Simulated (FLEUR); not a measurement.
# ErBi: parallel and opposed starts, part 3 of 3

Aim: find out whether ErBi carries moments, and which collinear order costs least.

FLEUR MaX-R8.1; PBE with U = 6 eV on Er f; all-electron FLAPW, Dirac cores, scalar-relativistic bands.

So far, largest spin moment in the muffin-tin sphere (μB): step 2 (run 1 (ferro +)) 2.95; step 3 (order 2, typed as antiferro q=(0,1/2,1/2) +-) 2.93; step 4 (order 3, typed as antiferro q=(0,0,1/2) +-) 2.94.

**6. Spin–orbit coupling, moments along [001]**

Level of this step: PBE with U = 6 eV on Er f; all-electron FLAPW, Dirac cores, scalar-relativistic bands with spin-orbit coupling (FLEUR).

Spin–orbit coupling ties the spins to the lattice and lets orbital moments form.

A new self-consistent run of the start antiferro q=(0,0,1/2) +-, with the moments along z. Here n_mmp_mat seeds f states of whole m by Hund's three rules.

File inp.xml:

```
<?xml version="1.0" encoding="UTF-8" standalone="no"?>
<fleurInput fleurInputVersion="0.39">
   <comment>
      ErBi
   </comment>
   <calculationSetup>
      <cutoffs Kmax="3.6" Gmax="10.8" GmaxXC="10.8" numbands="154"/>
      <scfLoop itmax="130" minDistance="0.0001" maxIterBroyd="15" imix="Anderson" alpha="0.05" precondParam="0.0" spinf="2.0" sdNocoIR="T"/>
      <coreElectrons ctail="T" frcor="F" kcrel="0" coretail_lmax="0"/>
      <xcFunctional name="pbe" relativisticCorrections="F"/>
      <magnetism jspins="2"/>
      <soc l_soc="T" theta="0.0" phi="0.0" spav="F"/>
      <expertModes spex="0" secvar="F"/>
      <geometryOptimization l_f="F" forcealpha="1.0" forcemix="BFGS" epsdisp="0.00001" epsforce="0.00001"/>
      <ldaU l_linMix="F" mixParam="0.05" spinf="1.0"/>
   </calculationSetup>
   <cell>
      <bzIntegration valenceElectrons="74.0" mode="hist" fermiSmearingEnergy="0.00110248">
         <kPointListSelection listName="default-1"/>
         <xi:include xmlns:xi="http://www.w3.org/2001/XInclude" href="kpts.xml"> </xi:include>
      </bzIntegration>
      <xi:include xmlns:xi="http://www.w3.org/2001/XInclude" href="sym.xml"> </xi:include>
      <bulkLattice scale="1.0">
         <bravaisMatrix>
            <row-1>    0.0000000000000000     5.8449229033877996     5.8449229033877996</row-1>
            <row-2>    5.8449229033877996     0.0000000000000000     5.8449229033877996</row-2>
            <row-3>   11.6898458067755993    11.6898458067755993     0.0000000000000000</row-3>
         </bravaisMatrix>
      </bulkLattice>
   </cell>
   <atomSpecies>
      <species name="Erbium (Er3.001" element="Er" atomicNumber="68">
         <mtSphere radius="2.8" gridPoints="925" logIncrement="0.014"/>
         <atomicCutoffs lmax="10" lnonsphr="8"/>
         <electronConfig flipSpins="F">
            <coreConfig>(1s1/2) (2s1/2) (2p1/2) (2p3/2) (3s1/2) (3p1/2) (3p3/2) (4s1/2) (3d3/2) (3d5/2) (4p1/2) (4p3/2) (4d3/2) (4d5/2)</coreConfig>
            <valenceConfig>(5s1/2) (5p1/2) (5p3/2) (6s1/2) (4f5/2) (4f7/2)</valenceConfig>
            <stateOccupation state="(4f5/2)" spinUp="3.0" spinDown="2.1428571428571"/>
            <stateOccupation state="(4f7/2)" spinUp="4.0" spinDown="2.8571428571429"/>
         </electronConfig>
         <energyParameters s="6" p="6" d="5" f="4"/>
         <ldaU l="3" U="6.0" J="0.0" l_amf="F"/>
         <lo type="SCLO" l="0" n="5" eDeriv="0"/>
         <lo type="SCLO" l="1" n="5" eDeriv="0"/>
      </species>
      <species name="Erbium (Er-3.001" element="Er" atomicNumber="68">
         <mtSphere radius="2.8" gridPoints="925" logIncrement="0.014"/>
         <atomicCutoffs lmax="10" lnonsphr="8"/>
         <electronConfig flipSpins="F">
            <coreConfig>(1s1/2) (2s1/2) (2p1/2) (2p3/2) (3s1/2) (3p1/2) (3p3/2) (4s1/2) (3d3/2) (3d5/2) (4p1/2) (4p3/2) (4d3/2) (4d5/2)</coreConfig>
            <valenceConfig>(5s1/2) (5p1/2) (5p3/2) (6s1/2) (4f5/2) (4f7/2)</valenceConfig>
            <stateOccupation state="(4f5/2)" spinUp="2.1428571428571" spinDown="3.0"/>
            <stateOccupation state="(4f7/2)" spinUp="2.8571428571429" spinDown="4.0"/>
         </electronConfig>
         <energyParameters s="6" p="6" d="5" f="4"/>
         <ldaU l="3" U="6.0" J="0.0" l_amf="F"/>
         <lo type="SCLO" l="0" n="5" eDeriv="0"/>
         <lo type="SCLO" l="1" n="5" eDeriv="0"/>
      </species>
      <species name="Bismuth (Bi)" element="Bi" atomicNumber="83">
         <mtSphere radius="2.8" gridPoints="925" logIncrement="0.015"/>
         <atomicCutoffs lmax="10" lnonsphr="8"/>
         <electronConfig flipSpins="F">
            <coreConfig>(1s1/2) (2s1/2) (2p1/2) (2p3/2) (3s1/2) (3p1/2) (3p3/2) (4s1/2) (3d3/2) (3d5/2) (4p1/2) (4p3/2) (5s1/2) (4d3/2) (4d5/2) (5p1/2) (5p3/2) (4f5/2) (4f7/2)</coreConfig>
            <valenceConfig>(6s1/2) (5d3/2) (5d5/2) (6p1/2) (6p3/2)</valenceConfig>
            <stateOccupation state="(6p1/2)" spinUp="0.500000" spinDown="0.500000"/>
            <stateOccupation state="(6p3/2)" spinUp="1.000000" spinDown="1.000000"/>
         </electronConfig>
         <energyParameters s="6" p="6" d="6" f="5"/>
         <lo type="SCLO" l="2" n="5" eDeriv="0"/>
      </species>
   </atomSpecies>
   <atomGroups>
      <atomGroup species="Erbium (Er3.001">
         <relPos label="                   1">1.000/2.000 1.000/2.000 .0000000000</relPos>
         <force calculate="T" relaxXYZ="TTT"/>
      </atomGroup>
      <atomGroup species="Erbium (Er-3.001">
         <relPos label="                   2">1.000/2.000 1.000/2.000 1.000/2.000</relPos>
         <force calculate="T" relaxXYZ="TTT"/>
      </atomGroup>
      <atomGroup species="Bismuth (Bi)">
         <relPos label="                   3">.0000000000 .0000000000 -1.000/4.000</relPos>
         <relPos label="                   4">.0000000000 .0000000000 1.000/4.000</relPos>
         <force calculate="T" relaxXYZ="TTT"/>
      </atomGroup>
   </atomGroups>
   <output dos="F" band="F" slice="F">
      <bandDOS minEnergy="-.5*Htr" maxEnergy="0.5*Htr" sigma="0.015" storeEVData="T"/>
      <plotting iplot="0" polar="F">
         <plot TwoD="T" vec1="  1.0  0.0  0.0" vec2="  0.0  1.0  0.0" vec3="  0.0  0.0  1.0" zero="  0.0  0.0  0.0" file="plot"/>
      </plotting>
      <moessbauerParams electricFieldGradient="F" isomerShift="F" coreHyperfine="F" valenceHyperfine="F"/>
   </output>
</fleurInput>
```

File crystal.txt:

```
ErBi
&input film=F cartesian=F /
0.00000000000  3.09300000000  3.09300000000
3.09300000000  0.00000000000  3.09300000000
6.18600000000  6.18600000000  0.00000000000
1.8897261246
1.0 1.0 1.0

4
68 0.50000000000  0.50000000000  0.25000000000 : 3.001
68 0.50000000000  0.50000000000  0.75000000000 : -3.001
83 0.00000000000  0.00000000000  0.00000000000
83 0.00000000000  0.00000000000  0.50000000000

&soc 0.0000000 0.0000000 /
&kpt div1=6 div2=6 div3=3 gamma=T /
```

Started as:

```
$ OMP_NUM_THREADS=1 inpgen -f crystal.txt > inpgen.log  # inp.xml is then edited as shown
$ OMP_NUM_THREADS=1 mpirun -n 4 fleur_MPI > fleur.log
```

The program printed:

```text
[banner, memory and clock lines left out]
Welcome to FLEUR        (www.flapw.de)
      MaX-Release 8.1          (www.max-centre.eu)

 ========== k-point set info ==========
 Selected k-point list: default-1
 k-point list type: mesh
 6 x 6 x 3
 Number of k points: 56

 [... set-up left out ...]
 Iteration:     1   Distance:      30.38263447 me/bohr^3
 Iteration:     2   Distance:      26.64058422 me/bohr^3
 Iteration:     3   Distance:      23.60743208 me/bohr^3
 Iteration:     4   Distance:      86.01882895 me/bohr^3
 Iteration:     5   Distance:      30.26137731 me/bohr^3
 Iteration:     6   Distance:      30.68930302 me/bohr^3
 Invalid elements in DFT+U matrix after mixing:
 Reset of history
 Iteration:     7   Distance:      31.04313041 me/bohr^3
 Iteration:     8   Distance:      13.43863803 me/bohr^3
[... lines left out ...]
[... 61 iterations left out ...]
[... lines left out ...]
 Iteration:    76   Distance:       0.28768878 me/bohr^3
 Iteration:    77   Distance:       0.34234938 me/bohr^3
 Iteration:    78   Distance:       0.25948901 me/bohr^3
 Iteration:    79   Distance:       1.03223835 me/bohr^3
 Iteration:    80   Distance:       0.14559093 me/bohr^3
 Iteration:    81   Distance:       0.11260075 me/bohr^3

--- out.xml (last complete iteration) ---
<iteration numberForCurrentRun="   81" overallNumber="   81">
         [... left out ...]
         <bandgap value="0.0051047783" units="eV"/>
         <sumValenceSingleParticleEnergies value="-19.9550694095" units="Htr"/>
         <FermiEnergy value="0.2897283356" units="Htr"/>
         [... left out ...]
         <magneticMomentsInMTSpheres units="muBohr">
            <globalMagMoment atomType="1" vec="0.00000   0.00000   2.78376"/>
            <globalMagMoment atomType="2" vec="0.00000   0.00000  -2.78105"/>
            <globalMagMoment atomType="3" vec="0.00000   0.00000   0.00006"/>
         </magneticMomentsInMTSpheres>
         <orbitalMomentsInMTSpheres units="muBohr">
            <globalMagMoment atomType="1" vec="0.00090   0.00090   5.22448"/>
            <globalMagMoment atomType="2" vec="-0.01242  -0.01242  -5.21568"/>
            <globalMagMoment atomType="3" vec="0.00001   0.00001   0.00001"/>
         </orbitalMomentsInMTSpheres>
         [... left out ...]
         <totalEnergy value="   -69362.7749983767" units="Htr">
            <sumOfEigenvalues value="   -42800.7072454738">
               <coreElectrons value="-42780.7521760643"/>
               <valenceElectrons value="-19.9550694095"/>
            </sumOfEigenvalues>
         [... left out ...]
            <freeEnergy value="-69362.7760676713"/>
            <extrapolationTo0K value="-69362.7755330240"/>
         </totalEnergy>
         [... left out ...]
         <ldaUDensityMatrixConvergence>
            <distance spin="1" distance="0.005880"/>
            <distance spin="2" distance="0.005045"/>
         </ldaUDensityMatrixConvergence>
         <densityConvergence units="me/bohr^3">
            <chargeDensity spin="1" distance="0.0753621496"/>
            <chargeDensity spin="2" distance="0.0765317037"/>
            <overallChargeDensity distance="0.1019518644"/>
            <spinDensity distance="0.1126007454"/>
         </densityConvergence>
      </iteration>
```

Elapsed: 22 min, on 4 MPI ranks of Intel Xeon 6975P-C (Granite Rapids), shared host; peak memory 1.1 GiB.

The run was cut off at its time limit.

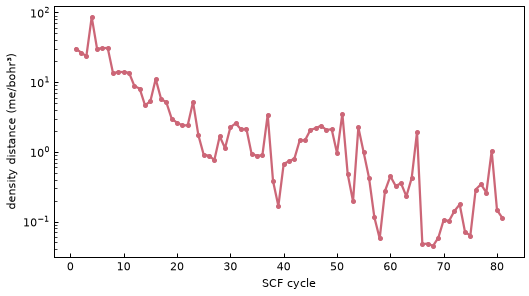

Distance of input and output densities by cycle.

After 81 cycles the density distance stands at 0.11 me/bohr³, above the threshold of 0.0001.

**7. Results**

```yaml
lowest_state_found: antiferromagnetic (typed antiferro q=(0,0,1/2) +-)
largest_site_spin_moment: 2.94 μB
next_finished_state: antiferromagnetic, 0.939 meV a seeded atom higher
```

**Reading.** The lowest state found is antiferromagnetic, reached from the start antiferro q=(0,0,1/2) +-, with moments up to 2.94 μB. The two lowest states lie so close that the mesh, the functional or spin–orbit coupling could swap them. The self-consistent run with spin–orbit coupling gave no result. This is the lowest of 3 finished starts, no proof of the ground state. Open f shells have many stationary orbital fillings, so the state need not be the lowest, and spin-only moments miss the orbital part.

[Logs and program files are shortened in this print: banners, set-up blocks, solver, clock and traceback lines can be left out without a mark of their own.]

[Logs are printed without paths, hosts, clocks, repeated set-up lines and the standing remarks that a program may print on its own settings, such as how far it seeks lower states.]

[Hosts, paths, dates, database ids (printed as entryN), source tags and the programs' standing remarks are cut or masked in the printed files.]

[Where a cell is said to come from a database of computed structures, the database is the Materials Project.]
